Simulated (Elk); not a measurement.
# CaMnSn: which magnetic order is lowest, part 3 of 3

A self-consistent run ends on one state, which hangs on the start. Several orders of CaMnSn are started in Elk and their energies compared.

Elk 11.2.3 (patched build); PBE; all-electron APW+lo, Dirac cores, scalar-relativistic bands.

So far, largest spin moment in the muffin-tin sphere (μB): step 2 (start 1: ferro ++) 2.99; step 3 (start 2: antiferro +-) 3.13.

### Step 7. The lowest state with spin–orbit coupling

Level of this step: PBE; all-electron APW+lo, Dirac cores, scalar-relativistic bands with second-variational spin-orbit coupling (Elk).

Orbital moments arise only with spin–orbit coupling, and measured moments hold them.

The run goes on from the saved lowest state, with the moments along the z axis of the cell.

Input file elk.in:

```
tasks
  1
  15

xctype
  20

rgkmax
  7.0

nempty
  8

swidth
  0.005

reducebf
  0.5

epsengy
  1e-05

maxscl
  100

lmaxi
  3

spinpol
  .true.

spinorb
  .true.

cmagz
  .true.

sppath
  './'

avec
  8.47353194282 0.00000000000 0.00000000000
  0.00000000000 8.47353194282 0.00000000000
  0.00000000000 0.00000000000 14.18617401757

atoms
  3
  'Ca.in'
  2
  0.0000000000 0.5000000000 0.1680000000   0.000000 0.000000 0.000000
  0.5000000000 0.0000000000 0.8320000000   0.000000 0.000000 0.000000
  'Mn.in'
  2
  0.0000000000 0.0000000000 0.0000000000   0.000000 0.000000 -0.000175
  0.5000000000 0.5000000000 0.0000000000   0.000000 0.000000 0.000175
  'Sn.in'
  2
  0.0000000000 0.5000000000 0.7370000000   0.000000 0.000000 0.000000
  0.5000000000 0.0000000000 0.2630000000   0.000000 0.000000 0.000000

ngridk
  6 6 6
```

Launch:

```bash
OMP_NUM_THREADS=4 elk
```

Numbers of over 12 decimals in the logs are rounded to 6 here.

The log of the run:

```text
Warning(chksvso): spin-orbit splittings by the second variation are low [figures from our tests cut]: local-orbitals by j (lorbdm 7 and 8, zora) mend levels alone
Warning(init1): few empty states an atom for a second variation :    8.000000000
 they are its basis, with spin, DFT+U, afieldc (12 by default), in Hartree-Fock and RDMFT; 30 and more for pressures

--- INFO.OUT ---
┌─────────────────────────┐
│ Elk code version 11.2.3 │
└─────────────────────────┘

All units are atomic (Hartree, Bohr, etc.)

┌──────────────────────────────────────────┐
│ Ground-state run resuming from STATE.OUT │
└──────────────────────────────────────────┘

Lattice vectors :
   8.473531943       0.000000000       0.000000000
   0.000000000       8.473531943       0.000000000
   0.000000000       0.000000000       14.18617402

Species : 1 (Ca)
 parameters loaded from : Ca.in
 name : calcium
 nuclear charge    :   -20.00000000
 electronic charge :    20.00000000
 atomic mass :    73057.72475
 muffin-tin radius :    2.400000000
 number of radial points in muffin-tin :    993
 inner part over the whole radius :   0.9970789793E-02
 number on inner part of muffin-tin    :    698
 approximate nuclear radius :   0.6614485811E-04
 number of mesh points to nuclear radius :    321
 atomic positions (lattice), magnetic fields (Cartesian) :
  1 :   0.00000000  0.00000000  0.00000000    0.00000000  0.00000000  0.00000000
  2 :   0.50000000  0.50000000  0.66400000    0.00000000  0.00000000  0.00000000

Species : 2 (Mn)
 parameters loaded from : Mn.in
 name : manganese
 nuclear charge    :   -25.00000000
 electronic charge :    25.00000000
 atomic mass :    100145.9370
 muffin-tin radius :    2.400000000
 number of radial points in muffin-tin :    993
 inner part over the whole radius :   0.9953723401E-02
 number on inner part of muffin-tin    :    700
 approximate nuclear radius :   0.7074591925E-04
 number of mesh points to nuclear radius :    330
 atomic positions (lattice), magnetic fields (Cartesian) :
  1 :   0.00000000  0.50000000  0.83200000    0.00000000  0.00000000  0.00000000
  2 :   0.50000000  0.00000000  0.83200000    0.00000000  0.00000000  0.00000000

Species : 3 (Sn)
 parameters loaded from : Sn.in
 name : tin
 nuclear charge    :   -50.00000000
 electronic charge :    50.00000000
 atomic mass :    216395.0922
 muffin-tin radius :    2.600000000
 number of radial points in muffin-tin :   1193
 inner part over the whole radius :   0.9914297220E-02
 number on inner part of muffin-tin    :    850
 approximate nuclear radius :   0.8828114845E-04
 number of mesh points to nuclear radius :    428
 atomic positions (lattice), magnetic fields (Cartesian) :
  1 :   0.00000000  0.00000000  0.56900000    0.00000000  0.00000000  0.00000000
  2 :   0.50000000  0.50000000  0.09500000    0.00000000  0.00000000  0.00000000

Total number of atoms per unit cell :    6
Total muffin-tin volume :    378.8676964
 ratio of muffin-tin to unit cell volume :   0.3719575278

Spin treatment :
 spin-polarised
 spin-orbit coupling
 global magnetic field (Cartesian) :    0.000000000       0.000000000       0.000000000
 collinear magnetisation in z-direction

Number of Bravais lattice symmetries :   16
Number of crystal symmetries         :    8
Crystal has no inversion symmetry
Complex Hermitian eigensolver will be used

k-point grid :      6     6     6
k-point offset :    0.000000000       0.000000000       0.000000000
k-point set is reduced with full crystal symmetry group
Total number of k-points :       46

Muffin-tin radius times maximum |G+k| :    7.000000000
 using average radius
Maximum |G+k| for APW functions       :    2.837837838
Maximum (1/2)|G+k|²                   :    4.026661797
Maximum |G| for potential and density :    12.00000000
Constant for pseudocharge density :    8
 order of it for each species :   15  15  15
 order of it for pair densities of each species (exact exchange by exxq0 0: 15) :    9   9  11
Radial integration step length :    1

G-vector grid sizes :     35    35    56
Number of G-vectors :    29755

Maximum angular momentum used for
 APW functions            :    8
 outer part of muffin-tin :    6
 inner part of muffin-tin :    3

Number of empty states         :     48
Total number of valence states :    188
Total number of core states    :    100

Third-order local-orbitals added for an l without core states : T
Total number of local-orbitals :     96

Exchange-correlation functional :     20     0     0
 Perdew-Burke-Ernzerhof, Phys. Rev. Lett. 77, 3865 (1996)
 gradient requirement :    1
 generalised gradient approximation (GGA)

Smearing type :    3
 Fermi-Dirac
Smearing width :   0.5000000000E-02
Effective electronic temperature (K) :    1578.875124

Mixing type :    3
 Broyden mixing, J. Phys. A: Math. Gen. 17, L317 (1984)

Potential read in from STATE.OUT

┌──────────────────────────────┐
│ Self-consistent loop started │
└──────────────────────────────┘

[... earlier loops left out ...]

┌──────────────────┐
│ Loop number : 26 │
└──────────────────┘

Energies :
 Fermi                       :     0.179171
 sum of occupied eigenvalues :     -9608.6569423730
 electron kinetic            :      16728.213699467
 core electron kinetic       :      15926.542174814
 Coulomb                     :     -32256.388847773
 Coulomb potential           :     -25675.496034298
 nuclear-nuclear             :     -1529.6865290357
 electron-nuclear            :     -35815.312239555
 Hartree                     :      5088.6099208176
 Madelung                    :     -19418.640830624
 xc potential                :     -661.01721406182
 xc effective B-field        :    -0.357393
 external B-field            :      0.000000
 exchange                    :     -498.66436673567
 correlation                 :     -9.306708
 electron entropic           :    -0.83295239022917E-02
 total energy                :     -16036.154552898
 (external B-field energy excluded from total)

Density of states at Fermi energy :    88.95018048
 (states/Hartree/unit cell)

Estimated indirect band gap :   0.1216080644E-02
 from k-point 24 to k-point 37
Estimated direct band gap   :   0.5865854270E-02
 at k-point 2

Charges :
 core                        :    100.0000000
 valence                     :    90.00000000
 interstitial                :    9.032058138
 muffin-tins (core leakage)
  species : 1 (Ca)
   atom 1                    :    18.45616598     ( -0.1982570392E-06)
   atom 2                    :    18.45616598     ( -0.1982570392E-06)
  species : 2 (Mn)
   atom 1                    :    23.86259956     ( -0.2246775974E-06)
   atom 2                    :    23.86259956     ( -0.2246775974E-06)
  species : 3 (Sn)
   atom 1                    :    48.16520539     (  0.6606808607E-04)
   atom 2                    :    48.16520539     (  0.6606808607E-04)
 total in muffin-tins        :    180.9679419
 total calculated charge     :    189.9996163
 total charge                :    190.0000000
 error                       :   0.3837279079E-03

Moments :
 interstitial                :  -0.1398247768E-16
 muffin-tins
  species : 1 (Ca)
   atom 1                    :    0.000000000
   atom 2                    :    0.000000000
  species : 2 (Mn)
   atom 1                    :    3.124892978
   atom 2                    :   -3.124892978
  species : 3 (Sn)
   atom 1                    :    0.000000000
   atom 2                    :    0.000000000
 total in muffin-tins        :    0.000000000
 total moment                :  -0.1398247768E-16

┌──────────────────────────────┐
│ Self-consistent loop stopped │
└──────────────────────────────┘

Wrote STATE.OUT
```

Elapsed: 16 min, on 4 threads of Arm Neoverse V1, shared host; peak memory 0.71 GiB; 61 min of CPU time.

Spin moment in the muffin-tin sphere by atom:

| atom | spin moment in the muffin-tin sphere (μB) |
| --- | --- |
| Ca1 | 0.00 |
| Ca2 | 0.00 |
| Mn3 | 3.12 |
| Mn4 | -3.12 |
| Sn5 | 0.00 |
| Sn6 | 0.00 |

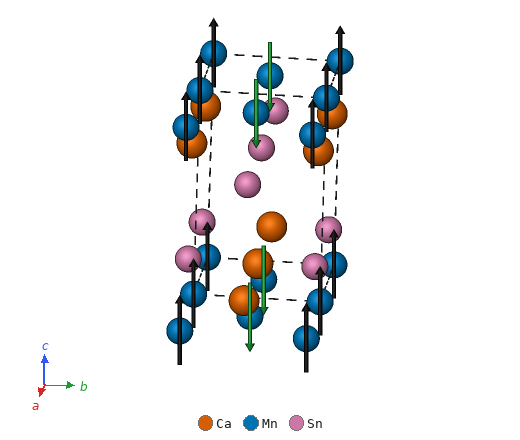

Spin moment in the muffin-tin sphere as arrows, the longest 3.12 μB. Up and down stand for the sign. Arrows give size and sign along the axis of quantisation, drawn up and down the page. The two directions have two colours. 2×1×1 cells are drawn. Some periodic images of atoms are drawn too.

Read from the output:

- density of states at the Fermi level: 3.269 states/eV/cell
- moment between the spheres: 0 μB
- magnetization: 0 μB
- final state: antiferromagnetic

Orbital moment <L> in the sphere by atom:

| atom | x (μB) | y (μB) | z (μB) | size |
| --- | --- | --- | --- | --- |
| Ca1 | 0.0000 | 0.0000 | 0.0000 | 0.0000 |
| Ca2 | 0.0000 | 0.0000 | 0.0000 | 0.0000 |
| Mn3 | 0.0000 | 0.0000 | 0.0470 | 0.0470 |
| Mn4 | 0.0000 | 0.0000 | -0.0470 | 0.0470 |
| Sn5 | 0.0000 | 0.0000 | 0.0000 | 0.0000 |
| Sn6 | 0.0000 | 0.0000 | 0.0000 | 0.0000 |

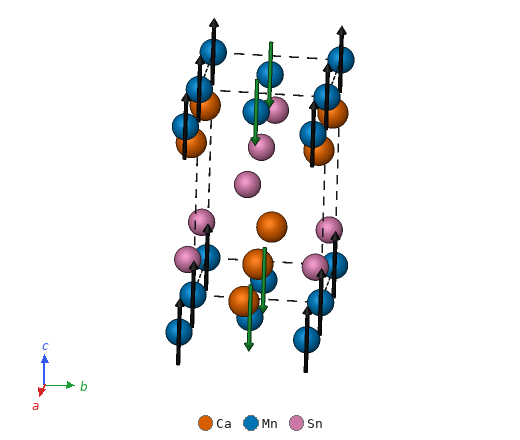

Orbital moment <L> in the sphere as arrows, the longest 0.047 μB. The two directions have two colours. 2×1×1 cells are drawn. Some periodic images of atoms are drawn too.

### Step 8. Results

```json
{
 "lowest state found": "antiferromagnetic (typed antiferro +-)",
 "largest site moment": "3.13 μB",
 "next state": "ferromagnetic, 122 meV a seeded atom higher",
 "energy gained by spin polarisation": "611 meV a seeded atom",
 "with spin–orbit coupling: largest spin moment and its orbital moment": "3.12 and 0.0470 μB"
}
```

**Reading.** The lowest state found is antiferromagnetic, reached from the start antiferro +-, with moments up to 3.13 μB. The next state costs 122 meV a seeded atom. Forming the largest moments gains far more than ordering them, so they should outlast the ordering temperature. The orbital moment is almost quenched. Only 3 starts are shown; other collinear patterns, canted and longer-period orders are not.

[Logs and program files are shortened in this print: banners, set-up blocks, solver, clock and traceback lines can be left out without a mark of their own.]

[Logs are printed without paths, hosts, clocks, repeated set-up lines and the standing remarks that a program may print on its own settings, such as how far it seeks lower states.]

[Hosts, paths, dates, database ids (printed as entryN), source tags and the programs' standing remarks are cut or masked in the printed files.]

[Where a cell is said to come from a database of computed structures, the database is the Materials Project.]
